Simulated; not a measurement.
**B₂H₂ (singlet): one geometry, many settings at distance B1–H3 = 0.927 Å**

Aim: run B₂H₂ (singlet) at one geometry under a spread of methods and options, and see what each costs and gives.

Method: the settings change from run to run; program: unnamed code, Gaussian basis.

15 further runs of the same task are left out: 10 that didn't finish, 5 set aside as unsound or not needed.

## (1) What is computed

The geometry derives from a PBE0/def2-TZVP stationary point (not a proven minimum). One bond is set to the value named and the two fragments are kept rigid.

4 atoms, charge 0, spin multiplicity 1.

Atoms are counted from 1 here; the program's logs count them from 0.

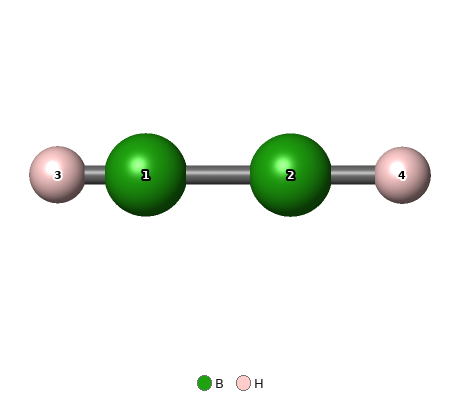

The geometry (boron green, hydrogen pink); atoms are numbered from 1 in the order of the file.

## (2) CCSD on RHF/6-31G

Contents of in.yaml:

```yaml
crystal:
  periodic: [false, false, false]
  atoms:
    - {symbol: B, position_ang: [0.000000, 0.000000, 0.824703]}
    - {symbol: B, position_ang: [0.000000, 0.000000, -0.700336]}
    - {symbol: H, position_ang: [0.000000, 0.000000, 1.751703]}
    - {symbol: H, position_ang: [0.000000, 0.000000, -1.876070]}
basis:
  gaussian: {orbitals: 6-31G}
magnetization: {spin_polarized: false}
correlation: {method: ccsd, electrons: outside_noble_gas}
output: {forces: true}
```

The run is started by

```console
> dft run in.yaml --threads 1 --pin off --events-out ev --progress --plain --max-ram 2393MiB
```

The program printed:

```text
Functional definition: HF
  name "HF"
  cite "Fock, Z. Phys. 61, 126 (1930) doi:10.1007/BF01340294"
  parent pbe
  exchange = exact_x
  correlation = 0
316 factors; integrals over basis functions are off by at most 2.2e-4 eV
mean field evaluation 1: about -1368.1936 eV, gradient 1.2e1 eV
mean field evaluation 2: about -1368.1959 eV, gradient 1.2e1 eV
mean field evaluation 4: about -1368.8899 eV, gradient 6.0e-1 eV
mean field evaluation 8: about -1368.8919 eV, gradient 1.7e-5 eV
mean field evaluation 16: about -1368.8917 eV, gradient 1.7e-1 eV
mean field evaluation 32: about -1368.8919 eV, gradient 3.5e-2 eV
mean field -1368.89192828 eV, -50.3058504961 hartree, gradient 1.8e-6 eV, S^2 0.000000; 2 other end points of the search recorded, 0 dependent functions left out; unrestricted orbitals would lower it
2 core orbitals not correlated: weight in the atoms' cores, before any rotation towards them, 1.000 or more for the frozen orbitals, at most 0.000 for the correlated occupied ones
reference -1368.89192828 eV, -50.3058504961 hartree; 4, 4 occupied and 16, 16 virtual orbitals, 316 factors
second order -2.36354140 eV of doubles, -0.00000000 eV of singles
cycle   1  -2.83726550 eV  change   -4.7e-1 eV  update   6.4e-2
cycle   2  -3.08082819 eV  change   -2.4e-1 eV  update   2.9e-2
cycle   3  -3.09287237 eV  change   -1.2e-2 eV  update   9.0e-3
cycle   4  -3.09514482 eV  change   -2.3e-3 eV  update   5.8e-3
cycle   5  -3.09624560 eV  change   -1.1e-3 eV  update   5.2e-3
cycle   6  -3.10032339 eV  change   -4.1e-3 eV  update   4.2e-3
cycle   7  -3.10382150 eV  change   -3.5e-3 eV  update   1.6e-3
cycle   8  -3.10362852 eV  change    1.9e-4 eV  update   3.3e-4
cycle   9  -3.10354635 eV  change    8.2e-5 eV  update   7.6e-5
cycle  10  -3.10359324 eV  change   -4.7e-5 eV  update   2.1e-5
cycle  11  -3.10359095 eV  change    2.3e-6 eV  update   5.6e-6
the calculation of the forces begins
Total energy: -1371.99551923 eV, -50.4199053598 hartree
Atom 0 at     0.000000     0.000000     0.824703 Å, force     0.000000     0.000000   -12.737076 eV/Å
Atom 1 at     0.000000     0.000000    -0.700336 Å, force    -0.000000     0.000000    -0.554291 eV/Å
Atom 2 at     0.000000     0.000000     1.751703 Å, force    -0.000000     0.000000    13.611351 eV/Å
Atom 3 at     0.000000     0.000000    -1.876070 Å, force     0.000000     0.000000    -0.319984 eV/Å
Dipole moment:    -0.000000    -0.000000     0.026181 e Å
```

Wall time 0.33 s (1 thread of Arm Neoverse V1, shared host).

From the report: correlation -3.1036 eV; T1 0.011; largest double amplitude 0.17.

## (3) CISDTQ/STO-3G

in.yaml, as its differences from that of step 2:

```diff
@@ -8,5 +8,5 @@
 basis:
-  gaussian: {orbitals: 6-31G}
-magnetization: {spin_polarized: false}
-correlation: {method: ccsd, electrons: outside_noble_gas}
+  gaussian: {orbitals: STO-3G}
+correlation: {active_space: {ras: {orbitals: [4, 0, 6], electrons: 8, max_holes: 4, max_particles: 4}, fixed_orbitals: true}}
+accuracy: high
 output: {forces: true}
```

Launched as before.

The program printed:

```text
Functional definition: HF
  name "HF"
  cite "Fock, Z. Phys. 61, 126 (1930) doi:10.1007/BF01340294"
  parent pbe
  exchange = exact_x
  correlation = 0
187 factors; integrals over basis functions are off by at most 2.0e-8 eV
mean field evaluation 1: about -1350.1109 eV, gradient 1.2e1 eV
mean field evaluation 2: about -1350.1000 eV, gradient 1.2e1 eV
mean field evaluation 4: about -1350.7398 eV, gradient 2.7e-1 eV
mean field evaluation 8: about -1350.7401 eV, gradient 1.9e-8 eV
mean field evaluation 16: about -1350.7401 eV, gradient 3.5e-6 eV
mean field -1350.74012202 eV, -49.6387839196 hartree, gradient 1.6e-8 eV, S^2 0.000000; 2 other end points of the search recorded, 0 dependent functions left out
reference -1350.74012202 eV, -49.6387839196 hartree; 6, 6 occupied and 6, 6 virtual orbitals, 187 factors
state -1353.81571982 eV, -49.7518100540 hartree
the calculation of the forces begins
Total energy: -1353.81571982 eV, -49.7518100540 hartree
Atom 0 at     0.000000     0.000000     0.824703 Å, force    -0.000000    -0.000000   -16.004658 eV/Å
Atom 1 at     0.000000     0.000000    -0.700336 Å, force     0.000000    -0.000000     1.434972 eV/Å
Atom 2 at     0.000000     0.000000     1.751703 Å, force     0.000000     0.000000    14.419819 eV/Å
Atom 3 at     0.000000     0.000000    -1.876070 Å, force    -0.000000     0.000000     0.149868 eV/Å
Dipole moment:    -0.000000    -0.000000    -0.036093 e Å
```

It took 0.63 s on 1 thread of Arm Neoverse V1, shared host.

From the report: 4,265 determinants.

## (4) BCCD(T) on UHF/6-31G*

in.yaml, as its differences from that of step 3:

```diff
@@ -8,5 +8,6 @@
 basis:
-  gaussian: {orbitals: STO-3G}
-correlation: {active_space: {ras: {orbitals: [4, 0, 6], electrons: 8, max_holes: 4, max_particles: 4}, fixed_orbitals: true}}
-accuracy: high
+  gaussian: {orbitals: "6-31G*"}
+magnetization: {spin_polarized: true, initial_magnetization: 0}
+correlation: {method: bccd_t, electrons: outside_noble_gas}
+scf: {lower_state_search: full}
 output: {forces: true}
```

The command is unchanged.

The program printed:

```text
Functional definition: HF
  name "HF"
  cite "Fock, Z. Phys. 61, 126 (1930) doi:10.1007/BF01340294"
  parent pbe
  exchange = exact_x
  correlation = 0
344 factors; integrals over basis functions are off by at most 9.9e-4 eV
mean field evaluation 1: about -1368.4831 eV, gradient 9.0e0 eV
mean field evaluation 2: about -1368.4862 eV, gradient 9.0e0 eV
mean field evaluation 4: about -1369.2497 eV, gradient 4.3e-1 eV
mean field evaluation 8: about -1369.2516 eV, gradient 3.4e-4 eV
mean field evaluation 16: about -1369.2322 eV, gradient 5.2e-1 eV
mean field evaluation 32: about -1368.4221 eV, gradient 9.3e0 eV
mean field evaluation 64: about -1369.2517 eV, gradient 1.7e-5 eV
mean field evaluation 96: about -1369.2516 eV, gradient 3.0e-6 eV
mean field evaluation 128: about -1369.2516 eV, gradient 9.1e-3 eV
mean field evaluation 160: about -1369.8890 eV, gradient 3.8e0 eV
mean field evaluation 192: about -1370.2178 eV, gradient 2.7e-1 eV
mean field evaluation 224: about -1369.2516 eV, gradient 2.4e-3 eV
mean field evaluation 256: about -1369.2516 eV, gradient 2.2e-6 eV
mean field evaluation 288: about -1370.2200 eV, gradient 7.9e-4 eV
mean field -1370.22002124 eV, -50.3546570122 hartree, gradient 2.1e-6 eV, S^2 1.004115; 20 other end points of the search recorded, 0 dependent functions left out
determinant -1370.22002124 eV, -50.3546570122 hartree, with singles and doubles -1374.20045624 eV, -50.5009353004 hartree
determinant -1369.25174387 eV, -50.3190734750 hartree, with singles and doubles -1373.60136869 eV, -50.4789192390 hartree
determinant -1369.25159533 eV, -50.3190680163 hartree, with singles and doubles -1373.60242165 eV, -50.4789579346 hartree
2 core orbitals not correlated: weight in the atoms' cores, before any rotation towards them, 1.000 or more for the frozen orbitals, at most 0.000 for the correlated occupied ones
reference -1370.22002124 eV, -50.3546570122 hartree; 4, 4 occupied and 28, 28 virtual orbitals, 344 factors
second order -3.20660108 eV of doubles, -0.00000000 eV of singles
cycle   1  -3.97794103 eV  change    2.5e-3 eV  update   4.1e-3
cycle   2  -3.97715752 eV  change    7.8e-4 eV  update   2.4e-3
cycle   3  -3.97855625 eV  change   -1.4e-3 eV  update   2.1e-3
cycle   4  -3.98112075 eV  change   -2.6e-3 eV  update   1.6e-3
cycle   5  -3.98349887 eV  change   -2.4e-3 eV  update   8.5e-4
cycle   6  -3.98430949 eV  change   -8.1e-4 eV  update   2.3e-4
cycle   7  -3.98449579 eV  change   -1.9e-4 eV  update   6.1e-5
cycle   8  -3.98451879 eV  change   -2.3e-5 eV  update   2.3e-5
cycle   9  -3.98450646 eV  change    1.2e-5 eV  update   9.5e-6
cycle  10  -3.98450031 eV  change    6.2e-6 eV  update   2.7e-6
cycle  11  -3.98450069 eV  change   -3.8e-7 eV  update   1.1e-6
cycle  12  -3.98450130 eV  change   -6.2e-7 eV  update   4.0e-7
perturbative correction -0.17442658 eV, -0.0064100586 hartree
WARN: the results are in doubt because among natural orbitals full CI differs from the method by +0.675 eV
the calculation of the forces begins
mean field evaluation 320: about -1370.2200 eV, gradient 2.1e-6 eV
Total energy: -1374.37894913 eV, -50.5074947930 hartree
Atom 0 at     0.000000     0.000000     0.824703 Å, force     0.000000    -0.000000   -13.913467 eV/Å
Atom 1 at     0.000000     0.000000    -0.700336 Å, force    -0.000000     0.000000     0.552521 eV/Å
Atom 2 at     0.000000     0.000000     1.751703 Å, force     0.000000     0.000000    13.555007 eV/Å
Atom 3 at     0.000000     0.000000    -1.876070 Å, force    -0.000000    -0.000000    -0.194060 eV/Å
Dipole moment:     0.000000     0.000000     0.018959 e Å
In doubt: among natural orbitals full CI differs from the method by +0.675 eV
```

Wall time 2.5 s (1 thread of Arm Neoverse V1, shared host).

From the report: ⟨S²⟩ of the determinant 1.004 (pure singlet: 0.00); correlation -4.1589 eV; largest double amplitude 0.20. The determinant is far from a pure spin state, so its energy mixes those of several spin states (harmless only where they are near-degenerate, as at dissociation). The program marks this result as in doubt; its last lines say why.

## (5) MRCISD+Q(2,5)/6-31G

Contents of in.yaml:

```yaml
crystal:
  periodic: [false, false, false]
  atoms:
    - {symbol: B, position_ang: [0.000000, 0.000000, 0.824703]}
    - {symbol: B, position_ang: [0.000000, 0.000000, -0.700336]}
    - {symbol: H, position_ang: [0.000000, 0.000000, 1.751703]}
    - {symbol: H, position_ang: [0.000000, 0.000000, -1.876070]}
basis:
  gaussian: {orbitals: 6-31G}
correlation: {method: fic_mrcisd_q, electrons: all, active_space: {window: {electrons: 2, orbitals: 5}}}
```

Launched as before.

The program printed:

```text
Functional definition: HF
  name "HF"
  cite "Fock, Z. Phys. 61, 126 (1930) doi:10.1007/BF01340294"
  parent pbe
  exchange = exact_x
  correlation = 0
316 factors; integrals over basis functions are off by at most 2.2e-4 eV
mean field evaluation 1: about -1368.1936 eV, gradient 1.2e1 eV
mean field evaluation 2: about -1368.1959 eV, gradient 1.2e1 eV
mean field evaluation 4: about -1368.8899 eV, gradient 6.0e-1 eV
mean field evaluation 8: about -1368.8919 eV, gradient 1.7e-5 eV
mean field evaluation 16: about -1368.8919 eV, gradient 2.4e-4 eV
mean field -1368.89192828 eV, -50.3058504961 hartree, gradient 1.8e-6 eV, S^2 0.000000; 2 other end points of the search recorded, 0 dependent functions left out; unrestricted orbitals would lower it
reference -1368.89192828 eV, -50.3058504961 hartree; 6, 6 occupied and 16, 16 virtual orbitals, 316 factors
state -1369.84889178 eV, -50.3410182561 hartree
contracted CI cycle   1: correlation 0.00000000 eV, 0.0000000000 hartree, residual 1.20e1 eV
contracted CI cycle   2: correlation -2.23437327 eV, -0.0821117033 hartree, residual 1.95e0 eV
contracted CI cycle   3: correlation -2.30095103 eV, -0.0845583906 hartree, residual 5.12e-1 eV
contracted CI cycle   4: correlation -2.30604940 eV, -0.0847457522 hartree, residual 1.56e-1 eV
contracted CI cycle   5: correlation -2.30665244 eV, -0.0847679137 hartree, residual 5.25e-2 eV
contracted CI cycle   6: correlation -2.30670469 eV, -0.0847698337 hartree, residual 1.47e-2 eV
contracted CI cycle   7: correlation -2.30670815 eV, -0.0847699609 hartree, residual 3.83e-3 eV
contracted CI cycle   8: correlation -2.30670841 eV, -0.0847699705 hartree, residual 1.11e-3 eV
state -1369.84889178 eV, -50.3410182561 hartree; corrected -1372.26671774 eV, -50.4298717213 hartree
state -1369.71413120 eV, -50.3360658958 hartree
contracted CI cycle   1: correlation 0.00000000 eV, 0.0000000000 hartree, residual 1.21e1 eV
contracted CI cycle   2: correlation -2.29642514 eV, -0.0843920674 hartree, residual 2.03e0 eV
contracted CI cycle   3: correlation -2.37678994 eV, -0.0873454191 hartree, residual 6.19e-1 eV
contracted CI cycle   4: correlation -2.38513388 eV, -0.0876520535 hartree, residual 2.21e-1 eV
contracted CI cycle   5: correlation -2.38637836 eV, -0.0876977872 hartree, residual 8.56e-2 eV
contracted CI cycle   6: correlation -2.38653707 eV, -0.0877036197 hartree, residual 2.97e-2 eV
contracted CI cycle   7: correlation -2.38655525 eV, -0.0877042876 hartree, residual 9.99e-3 eV
contracted CI cycle   8: correlation -2.38655742 eV, -0.0877043675 hartree, residual 3.18e-3 eV
contracted CI cycle   9: correlation -2.38655761 eV, -0.0877043745 hartree, residual 9.14e-4 eV
state -1369.71413120 eV, -50.3360658958 hartree; corrected -1372.22626866 eV, -50.4283852447 hartree
state -1369.84889178 eV, -50.3410182561 hartree; corrected -1372.26671774 eV, -50.4298717213 hartree
state -1369.83505820 eV, -50.3405098814 hartree
contracted CI cycle   1: correlation 0.00000000 eV, 0.0000000000 hartree, residual 1.20e1 eV
contracted CI cycle   2: correlation -2.24113045 eV, -0.0823600250 hartree, residual 2.02e0 eV
contracted CI cycle   3: correlation -2.31285849 eV, -0.0849959818 hartree, residual 5.46e-1 eV
contracted CI cycle   4: correlation -2.31898589 eV, -0.0852211596 hartree, residual 1.50e-1 eV
contracted CI cycle   5: correlation -2.31954837 eV, -0.0852418304 hartree, residual 5.44e-2 eV
contracted CI cycle   6: correlation -2.31960441 eV, -0.0852438899 hartree, residual 1.56e-2 eV
contracted CI cycle   7: correlation -2.31960811 eV, -0.0852440257 hartree, residual 3.61e-3 eV
contracted CI cycle   8: correlation -2.31960834 eV, -0.0852440342 hartree, residual 1.03e-3 eV
contracted CI cycle   1: correlation 0.00000000 eV, 0.0000000000 hartree, residual 1.20e1 eV
contracted CI cycle   2: correlation -2.24113045 eV, -0.0823600250 hartree, residual 2.02e0 eV
contracted CI cycle   3: correlation -2.31285849 eV, -0.0849959818 hartree, residual 5.46e-1 eV
contracted CI cycle   4: correlation -2.31898589 eV, -0.0852211596 hartree, residual 1.50e-1 eV
contracted CI cycle   5: correlation -2.31954837 eV, -0.0852418304 hartree, residual 5.44e-2 eV
contracted CI cycle   6: correlation -2.31960441 eV, -0.0852438899 hartree, residual 1.56e-2 eV
contracted CI cycle   7: correlation -2.31960811 eV, -0.0852440257 hartree, residual 3.61e-3 eV
contracted CI cycle   8: correlation -2.31960834 eV, -0.0852440342 hartree, residual 1.03e-3 eV
state -1369.83505820 eV, -50.3405098814 hartree; corrected -1372.26725460 eV, -50.4298914505 hartree
state -1369.83505820 eV, -50.3405098814 hartree; corrected -1372.26725460 eV, -50.4298914505 hartree
the orbitals are reached from a further start. From the first start the search ends at -1369.84889178 eV, -50.3410182561 hartree
WARN: 1 active orbitals are nearly empty or full. The corrections depend on them more than the energy does, and are more stable in an active space without them
WARN: the results are in doubt because another end's mean lies 0.014 eV lower, and its corrected mean 0.001 eV higher
Total energy: -1372.26725460 eV, -50.4298914505 hartree
In doubt: another end's mean lies 0.014 eV lower, and its corrected mean 0.001 eV higher
```

Run time: 1.4 s. Hardware: 1 thread of Arm Neoverse V1, shared host.

From the report: 8 determinants; active occupations 0.96, 0.96, 0.04, 0.04, 0.00. Mind the lines of doubt at the end of the log.

## (6) FCI/STO-3G

in.yaml, as its differences from that of step 5:

```diff
@@ -8,3 +8,3 @@
 basis:
-  gaussian: {orbitals: 6-31G}
-correlation: {method: fic_mrcisd_q, electrons: all, active_space: {window: {electrons: 2, orbitals: 5}}}
+  gaussian: {orbitals: STO-3G, fitting: {mean_field: def2-universal-jkfit}, point_charges: [{charge: -0.50, position_ang: [4.175, -0.929, 0.299]}]}
+correlation: {method: fci, electrons: valence}
```

Same command.

The program printed:

```text
Functional definition: HF
  name "HF"
  cite "Fock, Z. Phys. 61, 126 (1930) doi:10.1007/BF01340294"
  parent pbe
  exchange = exact_x
  correlation = 0
186 factors; integrals over basis functions are off by at most 3.1e-3 eV
mean field evaluation 1: about -1350.1729 eV, gradient 1.2e1 eV
mean field evaluation 2: about -1350.7748 eV, gradient 3.0e0 eV
mean field evaluation 4: about -1350.8174 eV, gradient 2.4e-1 eV
mean field evaluation 8: about -1350.8178 eV, gradient 2.2e-6 eV
mean field evaluation 16: about -1350.7106 eV, gradient 3.4e-7 eV
mean field -1350.81776646 eV, -49.6416373002 hartree, gradient 2.2e-6 eV, S^2 0.000000; 5 other end points of the search recorded, 0 dependent functions left out; unrestricted orbitals would lower it
2 core orbitals not correlated: weight in the atoms' cores, before any rotation towards them, 1.000 or more for the frozen orbitals, at most 0.000 for the correlated occupied ones
reference -1350.81776646 eV, -49.6416373002 hartree; 4, 4 occupied and 6, 6 virtual orbitals, 186 factors
state -1353.86854338 eV, -49.7537512843 hartree
Total energy: -1353.86854338 eV, -49.7537512843 hartree
```

Run time: 0.42 s. Hardware: 1 thread of Arm Neoverse V1, shared host.

From the report: 44,100 determinants.

## (7) CASCI(2,8)/6-31G

in.yaml, as its differences from that of step 6:

```diff
@@ -8,3 +8,3 @@
 basis:
-  gaussian: {orbitals: STO-3G, fitting: {mean_field: def2-universal-jkfit}, point_charges: [{charge: -0.50, position_ang: [4.175, -0.929, 0.299]}]}
-correlation: {method: fci, electrons: valence}
+  gaussian: {orbitals: 6-31G}
+correlation: {active_space: {window: {electrons: 2, orbitals: 8}, fixed_orbitals: true}}
```

Same command.

The program printed:

```text
Functional definition: HF
  name "HF"
  cite "Fock, Z. Phys. 61, 126 (1930) doi:10.1007/BF01340294"
  parent pbe
  exchange = exact_x
  correlation = 0
316 factors; integrals over basis functions are off by at most 2.2e-4 eV
mean field evaluation 1: about -1368.1936 eV, gradient 1.2e1 eV
mean field evaluation 2: about -1368.1959 eV, gradient 1.2e1 eV
mean field evaluation 4: about -1368.8899 eV, gradient 6.0e-1 eV
mean field evaluation 8: about -1368.8919 eV, gradient 1.7e-5 eV
mean field evaluation 16: about -1368.8919 eV, gradient 2.4e-4 eV
mean field -1368.89192828 eV, -50.3058504961 hartree, gradient 1.8e-6 eV, S^2 0.000000; 2 other end points of the search recorded, 0 dependent functions left out
reference -1368.89192828 eV, -50.3058504961 hartree; 6, 6 occupied and 16, 16 virtual orbitals, 316 factors
state -1369.52102343 eV, -50.3289693163 hartree
Total energy: -1369.52102343 eV, -50.3289693163 hartree
```

It took 0.09 s on 1 thread of Arm Neoverse V1, shared host.

From the report: 24 determinants; active occupations 1.50, 0.44, 0.05, 0.01, 0.00, 0.00, 0.00, 0.00.

## (8) NEVPT2(2,5)/6-31G

in.yaml, as its differences from that of step 7:

```diff
@@ -9,2 +9,3 @@
   gaussian: {orbitals: 6-31G}
-correlation: {active_space: {window: {electrons: 2, orbitals: 8}, fixed_orbitals: true}}
+correlation: {method: sc_nevpt2, electrons: outside_noble_gas, active_space: {window: {electrons: 2, orbitals: 5}}}
+output: {forces: true}
```

The command is unchanged.

The program printed:

```text
Functional definition: HF
  name "HF"
  cite "Fock, Z. Phys. 61, 126 (1930) doi:10.1007/BF01340294"
  parent pbe
  exchange = exact_x
  correlation = 0
316 factors; integrals over basis functions are off by at most 2.2e-4 eV
mean field evaluation 1: about -1368.1936 eV, gradient 1.2e1 eV
mean field evaluation 2: about -1368.1959 eV, gradient 1.2e1 eV
mean field evaluation 4: about -1368.8899 eV, gradient 6.0e-1 eV
mean field evaluation 8: about -1368.8919 eV, gradient 1.7e-5 eV
mean field evaluation 16: about -1368.8919 eV, gradient 2.4e-4 eV
mean field -1368.89192828 eV, -50.3058504961 hartree, gradient 1.8e-6 eV, S^2 0.000000; 2 other end points of the search recorded, 0 dependent functions left out; unrestricted orbitals would lower it
reference -1368.89192828 eV, -50.3058504961 hartree; 6, 6 occupied and 16, 16 virtual orbitals, 316 factors
state -1369.84889178 eV, -50.3410182561 hartree
state -1369.84889178 eV, -50.3410182561 hartree; corrected -1371.67975450 eV, -50.4083012199 hartree
state -1369.71413120 eV, -50.3360658958 hartree
state -1369.71413120 eV, -50.3360658958 hartree; corrected -1371.59462087 eV, -50.4051726167 hartree
state -1369.84889178 eV, -50.3410182561 hartree; corrected -1371.67975450 eV, -50.4083012199 hartree
state -1369.83505820 eV, -50.3405098814 hartree
state -1369.83505820 eV, -50.3405098814 hartree; corrected -1371.66128691 eV, -50.4076225486 hartree
state -1369.84889178 eV, -50.3410182561 hartree; corrected -1371.67975450 eV, -50.4083012199 hartree
1 active orbitals were swapped for others, from the solution at -1369.71413120 eV, -50.3360658958 hartree to that at -1369.84889178 eV, -50.3410182561 hartree; typed "places" are swapped only where nearly empty or full, and so, without "given_window_search", are "orbital_numbers", "shells" and a window whose orbitals a file names under [Active]
the calculation of the forces begins
Total energy: -1371.67975450 eV, -50.4083012199 hartree
Atom 0 at     0.000000     0.000000     0.824703 Å, force    -0.000000    -0.000000   -12.815850 eV/Å
Atom 1 at     0.000000     0.000000    -0.700336 Å, force     0.000000     0.000000    -0.562198 eV/Å
Atom 2 at     0.000000     0.000000     1.751703 Å, force     0.000000     0.000000    13.501512 eV/Å
Atom 3 at     0.000000     0.000000    -1.876070 Å, force    -0.000000    -0.000000    -0.123465 eV/Å
Dipole moment:     0.000000     0.000000     0.027578 e Å
```

Wall time 0.84 s (1 thread of Arm Neoverse V1, shared host).

From the report: 13 determinants; active occupations 1.01, 0.91, 0.04, 0.03, 0.00.

(Continued in part 2 of 2.)
